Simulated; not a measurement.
# Formation energy of Zn_i in Li₂ZnCl₄

A Zn interstitial, placed in a void with 6 neighbours (Zn_i) in Li₂ZnCl₄ (Fd3̄m), in a supercell of 56 atoms. The energies are r²SCAN results of an electronic-structure code, at geometries from PBEsol. Formation energies are given with chemical potentials of the pure elements. For Zn this is the Zn-rich limit, where the defect costs the least; other conditions shift all charge states alike. The solid line is the lowest formation energy, dotted lines continue each charge state, and the slope is the charge.

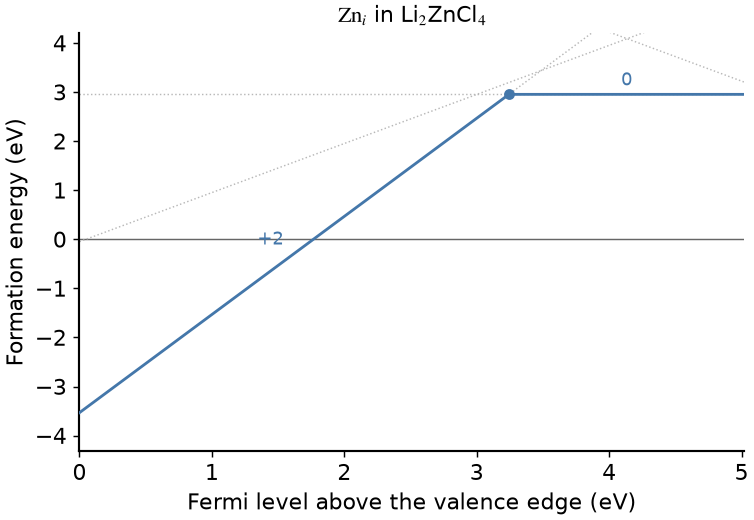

As the Fermi level rises through the gap, the lowest state goes +2 → 0. The transition level is ε(+2/0) = 3.24 eV above the valence edge. +1 is never the lowest state: the defect goes from +2 straight to 0, which is called negative-U behaviour. The formation energy is negative below about 1.8 eV; the crystal would take up the defect until the Fermi level leaves that range.

| charge state | formation energy at the valence edge (eV) | at the conduction edge (eV) |
| --- | --- | --- |
| +2 | −3.53 | 6.51 |
| +1 | −0.05 | 4.97 |
| 0 | 2.95 | 2.95 |
| −1 | 8.22 | 3.20 |

Charge states from +2 to −1 were run. Only this site was run; in some charge states another one may be lower. Charged states carry corrections for the periodic images and the potential's zero, of up to 1.38 eV. The gap is 5.02 eV in r²SCAN, as a rule still less than the measured one. Whether Li₂ZnCl₄ takes this structure at room conditions isn't tested here.

Unless a measurement is named, the values are calculated.

Measured cost of this study's runs, whether or not they are used above, all on 4 threads of Arm Neoverse N1, shared host:

| run | level | formula | atoms | charge | k-mesh | cutoff | wall time |
| --- | --- | --- | --- | --- | --- | --- | --- |
| SCF and fields at the nuclei | r2SCAN, spin-polarised | Li16Zn9Cl32 | 57 | -1 | 1×1×1 | 500 eV | 3.7 min |
| SCF | r2SCAN | Li16Zn9Cl32 | 57 | 0 | 1×1×1 | 500 eV | 74 s |
| SCF and fields at the nuclei | r2SCAN, spin-polarised | Li16Zn9Cl32 | 57 | +1 | 1×1×1 | 500 eV | 3.2 min |
| SCF | r2SCAN | Li16Zn9Cl32 | 57 | +2 | 1×1×1 | 500 eV | 70 s |
| SCF | r2SCAN | Li2ZnCl4 | 56 | 0 | 1×1×1 | 500 eV | 38 s |
| SCF and bands | r2SCAN | Li2ZnCl4 | 14 | 0 | 5×5×5 | 500 eV | 40 s |
| place-levels (post-processing) | r2SCAN | Li16Zn9Cl32 | 57 | 0 | – | – | 0.46 s |

Each time is that of one step. Some steps read the files of earlier runs, which need not all be listed here.
